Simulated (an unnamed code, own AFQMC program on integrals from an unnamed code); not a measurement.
**CuHO+ (doublet): quantum Monte Carlo beside coupled cluster, def2-TZVP**

Aim: compute CuHO+ (doublet) with auxiliary-field quantum Monte Carlo on the same integrals as coupled cluster, and set the energies side by side.

Computed with the unnamed code, Gaussian basis, and an in-house AFQMC program on its integrals; all values are calculated. Level: def2-TZVP, frozen cores.

Plan: PBE (unrestricted); CCSD(T) on UHF; r2SCAN (unrestricted); PBE0 (unrestricted); B3LYP (unrestricted); wB97M-V (unrestricted); B2PLYP (unrestricted); Phaseless AFQMC, CISD trial on UHF; Phaseless AFQMC, single-determinant trial on UHF; Free-projection AFQMC, CISD trial on UHF.

1 further run of the same task is left out (it didn't finish).

**1. The geometry**

The geometry is a PBE0/def2-TZVP stationary point (not a proven minimum) of the parent state, kept for this charge and spin.

3 atoms, charge 1, spin multiplicity 2.

Atoms are counted from 1 here; the program's logs count them from 0.

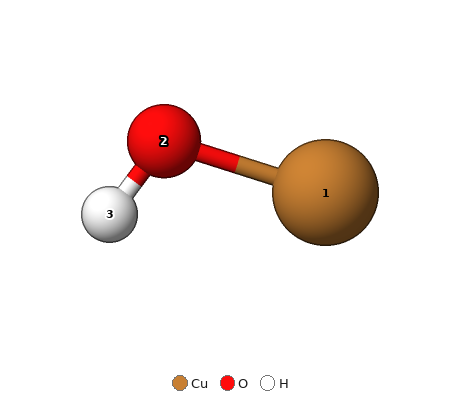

The structure; copper orange, oxygen red, hydrogen white; atoms are numbered from 1 in the order of the file.

**2. PBE (unrestricted)**

The input, in.yaml:

```yaml
crystal:
  periodic: [false, false, false]
  atoms:
    - {symbol: Cu, position_ang: [0.000000, 0.014661, 0.380674]}
    - {symbol: O, position_ang: [0.000000, -0.107274, -1.400192]}
    - {symbol: H, position_ang: [0.000000, 0.778503, -1.774019]}
basis:
  gaussian: {orbitals: def2-TZVP}
total_charge: 1
magnetization: {spin_polarized: true, initial_magnetization: 1}
hamiltonian: {xc: {name: PBE}}
output: {orbitals: {seedname: orbitals}}
```

On the command line:

```console
> dft run in.yaml --threads 1 --pin off --events-out ev --progress --plain --max-ram 8192MiB --backend cpu
```

What it wrote:

```text
Functional definition: PBE
  name "PBE"
  cite "Perdew, Burke & Ernzerhof, Phys. Rev. Lett. 77, 3865 (1996) doi:10.1103/PhysRevLett.77.3865"
  parent pbe
  parameter kappa = 0.804
  parameter beta = 0.06672455060314922
  exchange = pbe_x(kappa = kappa, mu = beta*pi^2/3)
  correlation = pbe_c(beta = beta)
648 factors; their error is unknown
mean field evaluation 1: about -46659.9347 eV, gradient 1.3e2 eV
mean field evaluation 2: about -45885.3192 eV, gradient 4.1e2 eV
mean field evaluation 4: about -46671.8529 eV, gradient 6.2e1 eV
mean field evaluation 8: about -46686.7746 eV, gradient 4.0e0 eV
mean field evaluation 16: about -46686.7845 eV, gradient 2.3e-4 eV
mean field evaluation 32: about -46684.6046 eV, gradient 1.0e1 eV
mean field evaluation 64: about -46685.1329 eV, gradient 2.0e1 eV
mean field evaluation 96: about -46684.9922 eV, gradient 1.3e1 eV
mean field -46686.78453708 eV, -1715.7076862985 hartree, gradient 2.7e-6 eV, S^2 0.753498; 7 other end points of the search recorded, 0 dependent functions left out
reference -46686.78457597 eV, -1715.7076877277 hartree; 19, 18 occupied and 63, 64 virtual orbitals, 648 factors
Total energy: -46686.78457597 eV, -1715.7076877277 hartree
```

Wall time 8.5 s (1 thread of AMD EPYC 7R13 (Zen 3), shared host); peak memory 1.7 GiB.

From the report: ⟨S²⟩ of the determinant 0.753 (pure doublet: 0.75).

**3. CCSD(T) on UHF**

in.yaml, as its differences from that of step 2:

```diff
@@ -10,3 +10,2 @@
 magnetization: {spin_polarized: true, initial_magnetization: 1}
-hamiltonian: {xc: {name: PBE}}
-output: {orbitals: {seedname: orbitals}}
+correlation: {method: ccsd_t, electrons: outside_noble_gas, hamiltonian_folder: ham}
```

On the command line:

```console
> dft run in.yaml --threads 1 --pin off --events-out ev --progress --plain --max-ram 24576MiB --backend cuda --devices 0, --max-vram 18GiB
```

What it wrote:

```text
Functional definition: HF
  name "HF"
  cite "Fock, Z. Phys. 61, 126 (1930) doi:10.1007/BF01340294"
  parent pbe
  exchange = exact_x
  correlation = 0
725 factors; integrals over basis functions are off by at most 1.3e-3 eV
mean field evaluation 1: about -46629.2896 eV, gradient 9.7e1 eV
mean field evaluation 2: about -46629.2916 eV, gradient 9.7e1 eV
mean field evaluation 4: about -46643.3174 eV, gradient 8.8e0 eV
mean field evaluation 8: about -46643.5782 eV, gradient 1.4e-1 eV
mean field evaluation 16: about -46641.6493 eV, gradient 9.7e-1 eV
mean field evaluation 32: about -46643.2322 eV, gradient 3.1e-4 eV
mean field evaluation 64: about -46643.2322 eV, gradient 3.5e-6 eV
mean field evaluation 96: about -46642.9765 eV, gradient 4.6e0 eV
mean field evaluation 128: about -46641.5161 eV, gradient 4.8e0 eV
mean field evaluation 160: about -46643.2301 eV, gradient 2.2e-1 eV
mean field evaluation 192: about -46642.7349 eV, gradient 1.2e-1 eV
mean field evaluation 224: about -46643.2322 eV, gradient 2.1e-3 eV
mean field evaluation 256: about -46642.4073 eV, gradient 3.4e0 eV
mean field evaluation 288: about -46642.4435 eV, gradient 1.7e0 eV
mean field evaluation 320: about -46642.4006 eV, gradient 2.4e0 eV
mean field evaluation 352: about -46642.3493 eV, gradient 1.1e0 eV
mean field evaluation 384: about -46642.1236 eV, gradient 6.9e0 eV
mean field evaluation 416: about -46642.2830 eV, gradient 4.7e0 eV
mean field evaluation 448: about -46642.3942 eV, gradient 3.7e0 eV
mean field evaluation 480: about -46641.5078 eV, gradient 3.1e-2 eV
mean field evaluation 512: about -46641.4709 eV, gradient 4.2e0 eV
mean field evaluation 544: about -46641.5722 eV, gradient 3.3e-2 eV
mean field evaluation 576: about -46641.4477 eV, gradient 3.2e-1 eV
mean field evaluation 608: about -46641.4170 eV, gradient 1.3e0 eV
mean field evaluation 640: about -46641.4521 eV, gradient 3.3e-1 eV
mean field evaluation 672: about -46640.8517 eV, gradient 2.1e-1 eV
mean field evaluation 704: about -46641.4390 eV, gradient 1.7e-4 eV
mean field -46643.57910294 eV, -1714.1199158797 hartree, gradient 1.5e-6 eV, S^2 0.758958; 20 other end points of the search recorded, 0 dependent functions left out
determinant -46643.57910294 eV, -1714.1199158797 hartree, with singles and doubles -46658.78704749 eV, -1714.6787975334 hartree
determinant -46643.23215441 eV, -1714.1071657563 hartree, with singles and doubles -46658.24346428 eV, -1714.6588212189 hartree
determinant -46643.08063464 eV, -1714.1015975076 hartree, with singles and doubles -46658.38902451 eV, -1714.6641704588 hartree
determinant -46642.92334286 eV, -1714.0958171411 hartree, with singles and doubles -46658.10273063 eV, -1714.6536493527 hartree
determinant -46642.73490709 eV, -1714.0888922543 hartree, with singles and doubles -46657.38717763 eV, -1714.6273532649 hartree
determinant -46641.57216934 eV, -1714.0461624303 hartree, with singles and doubles -46654.75948820 eV, -1714.5307874595 hartree
determinant -46641.57192026 eV, -1714.0461532766 hartree, with singles and doubles -46654.75906259 eV, -1714.5307718185 hartree
determinant -46641.50657363 eV, -1714.0437518322 hartree, with singles and doubles -46654.69151619 eV, -1714.5282895341 hartree
determinant -46641.50645434 eV, -1714.0437474484 hartree, with singles and doubles -46654.69200284 eV, -1714.5283074183 hartree
determinant -46641.45236440 eV, -1714.0417596799 hartree, with singles and doubles -46654.60031605 eV, -1714.5249379909 hartree
determinant -46641.43899931 eV, -1714.0412685219 hartree, with singles and doubles -46654.62493266 eV, -1714.5258426349 hartree
determinant -46640.83789881 eV, -1714.0191784859 hartree, with singles and doubles -46654.00829531 eV, -1714.5031816301 hartree
determinant -46643.57910294 eV, -1714.1199158797 hartree, with singles and doubles -46658.84420202 eV, -1714.6808979237 hartree
determinant -46643.23215441 eV, -1714.1071657563 hartree, with singles and doubles -46658.47354144 eV, -1714.6672763986 hartree
determinant -46643.08063464 eV, -1714.1015975076 hartree, with singles and doubles -46658.51093773 eV, -1714.6686506870 hartree
10 core orbitals not correlated: weight in the atoms' cores, before any rotation towards them, 1.000 or more for the frozen orbitals, at most 0.000 for the correlated occupied ones
reference -46643.57910294 eV, -1714.1199158797 hartree; 9, 8 occupied and 63, 64 virtual orbitals, 725 factors
second order -16.23448835 eV of doubles, -0.00000000 eV of singles
cycle   1  -15.26510235 eV  change   -3.3e-6 eV  update   5.4e-6
perturbative correction -0.47452995 eV, -0.0174386540 hartree
Total energy: -46659.31873524 eV, -1714.6983366979 hartree
```

It took 21 s on 1 × NVIDIA H100 80GB HBM3 with 1 thread of AMD EPYC 7R13 (Zen 3), shared host; peak host memory 1.7 GiB.

From the report: ⟨S²⟩ of the determinant 0.759 (pure doublet: 0.75); correlation -15.7396 eV; T1 0.049; largest double amplitude 0.04.

This run also writes the integrals to the folder ham.

**4. r2SCAN (unrestricted)**

in.yaml, as its differences from that of step 3:

```diff
@@ -10,2 +10,2 @@
 magnetization: {spin_polarized: true, initial_magnetization: 1}
-correlation: {method: ccsd_t, electrons: outside_noble_gas, hamiltonian_folder: ham}
+hamiltonian: {xc: {name: r2SCAN}}
```

On the command line:

```console
> dft run in.yaml --threads 1 --pin off --events-out ev --progress --plain --max-ram 8192MiB --backend cpu
```

What it wrote:

```text
Functional definition: r2SCAN
  name "r2SCAN"
  cite "Furness, Kaplan, Ning, Perdew & Sun, J. Phys. Chem. Lett. 11, 8208 (2020) doi:10.1021/acs.jpclett.0c02405"
  cite "Furness, Kaplan, Ning, Perdew & Sun, J. Phys. Chem. Lett. 11, 9248 (2020) doi:10.1021/acs.jpclett.0c03077"
  parent r2scan
  parameter k0 = 0.174
  parameter k1 = 0.065
  parameter a1 = 4.9479
  exchange = r2scan_x(k0 = k0, k1 = k1, a1 = a1)
  correlation = r2scan_c
648 factors; their error is unknown
mean field evaluation 1: about -46668.8693 eV, gradient 1.2e2 eV
mean field evaluation 2: about -45905.9753 eV, gradient 4.1e2 eV
mean field evaluation 4: about -46679.4120 eV, gradient 6.3e1 eV
mean field evaluation 8: about -46694.1733 eV, gradient 1.1e0 eV
mean field evaluation 16: about -46694.1493 eV, gradient 1.4e-2 eV
mean field evaluation 32: about -46687.3527 eV, gradient 4.0e1 eV
mean field evaluation 64: about -46693.8495 eV, gradient 1.5e0 eV
mean field -46694.14925577 eV, -1715.9783347183 hartree, gradient 2.8e-6 eV, S^2 0.757217; 6 other end points of the search recorded, 0 dependent functions left out
reference -46694.14927055 eV, -1715.9783352617 hartree; 19, 18 occupied and 63, 64 virtual orbitals, 648 factors
Total energy: -46694.14927055 eV, -1715.9783352617 hartree
```

It took 15 s on 1 thread of AMD EPYC 7R13 (Zen 3), shared host; peak memory 1.7 GiB.

From the report: ⟨S²⟩ of the determinant 0.757 (pure doublet: 0.75).

**5. PBE0 (unrestricted)**

in.yaml, as its differences from that of step 4:

```diff
@@ -10,2 +10,3 @@
 magnetization: {spin_polarized: true, initial_magnetization: 1}
-hamiltonian: {xc: {name: r2SCAN}}
+hamiltonian: {xc: {name: PBE0}}
+output: {orbitals: {seedname: orbitals}}
```

Same command.

What it wrote:

```text
Functional definition: PBE0
  name "PBE0"
  cite "Adamo & Barone, J. Chem. Phys. 110, 6158 (1999) doi:10.1063/1.478522"
  cite "Perdew, Burke & Ernzerhof, Phys. Rev. Lett. 77, 3865 (1996) doi:10.1103/PhysRevLett.77.3865"
  parent pbe
  parameter a = 0.25
  parameter kappa = 0.804
  parameter beta = 0.06672455060314922
  exchange = (1 - a)*pbe_x(kappa = kappa, mu = beta*pi^2/3) + a*exact_x
  correlation = pbe_c(beta = beta)
737 factors; their error is unknown
mean field evaluation 1: about -46664.1089 eV, gradient 1.2e2 eV
mean field evaluation 2: about -45956.4326 eV, gradient 4.4e2 eV
mean field evaluation 4: about -46668.2776 eV, gradient 7.9e1 eV
mean field evaluation 8: about -46686.5603 eV, gradient 1.9e0 eV
mean field evaluation 16: about -46686.6114 eV, gradient 3.0e-3 eV
mean field evaluation 32: about -46686.4280 eV, gradient 8.5e0 eV
mean field -46686.61140238 eV, -1715.7013237156 hartree, gradient 1.6e-5 eV, S^2 0.757844; 3 other end points of the search recorded, 0 dependent functions left out
reference -46686.61143009 eV, -1715.7013247342 hartree; 19, 18 occupied and 63, 64 virtual orbitals, 737 factors
Total energy: -46686.61143009 eV, -1715.7013247342 hartree
```

It took 5.5 s on 1 thread of AMD EPYC 7R13 (Zen 3), shared host; peak memory 1.7 GiB.

From the report: ⟨S²⟩ of the determinant 0.758 (pure doublet: 0.75).

**6. B3LYP (unrestricted)**

in.yaml, as its differences from that of step 5:

```diff
@@ -10,3 +10,2 @@
 magnetization: {spin_polarized: true, initial_magnetization: 1}
-hamiltonian: {xc: {name: PBE0}}
-output: {orbitals: {seedname: orbitals}}
+hamiltonian: {xc: {name: B3LYP}}
```

Same command.

What it wrote:

```text
Functional definition: B3LYP
  name "B3LYP"
  cite "Stephens, Devlin, Chabalowski & Frisch, J. Phys. Chem. 98, 11623 (1994) doi:10.1021/j100096a001"
  cite "Becke, Phys. Rev. A 38, 3098 (1988) doi:10.1103/PhysRevA.38.3098"
  cite "Lee, Yang & Parr, Phys. Rev. B 37, 785 (1988) doi:10.1103/PhysRevB.37.785"
  cite "Vosko, Wilk & Nusair, Can. J. Phys. 58, 1200 (1980) doi:10.1139/p80-159"
  parameter a0 = 0.2
  parameter ax = 0.72
  parameter ac = 0.81
  exchange = (1 - a0 - ax)*slater_x + ax*b88_x + a0*exact_x
  correlation = (1 - ac)*vwn_rpa_c + ac*lyp_c
737 factors; their error is unknown
mean field evaluation 1: about -46673.0636 eV, gradient 1.2e2 eV
mean field evaluation 2: about -45935.8593 eV, gradient 4.2e2 eV
mean field evaluation 4: about -46678.1549 eV, gradient 7.6e1 eV
mean field evaluation 8: about -46696.7335 eV, gradient 2.1e0 eV
mean field evaluation 16: about -46696.7754 eV, gradient 1.3e-3 eV
mean field evaluation 32: about -46696.7414 eV, gradient 3.1e0 eV
mean field -46696.77540495 eV, -1716.0748439208 hartree, gradient 6.9e-6 eV, S^2 0.756795; 3 other end points of the search recorded, 0 dependent functions left out
reference -46696.77559121 eV, -1716.0748507655 hartree; 19, 18 occupied and 63, 64 virtual orbitals, 737 factors
Total energy: -46696.77559121 eV, -1716.0748507655 hartree
```

Wall time 6 s (1 thread of AMD EPYC 7R13 (Zen 3), shared host); peak memory 1.7 GiB.

From the report: ⟨S²⟩ of the determinant 0.757 (pure doublet: 0.75).

[end of part 1 of 2]
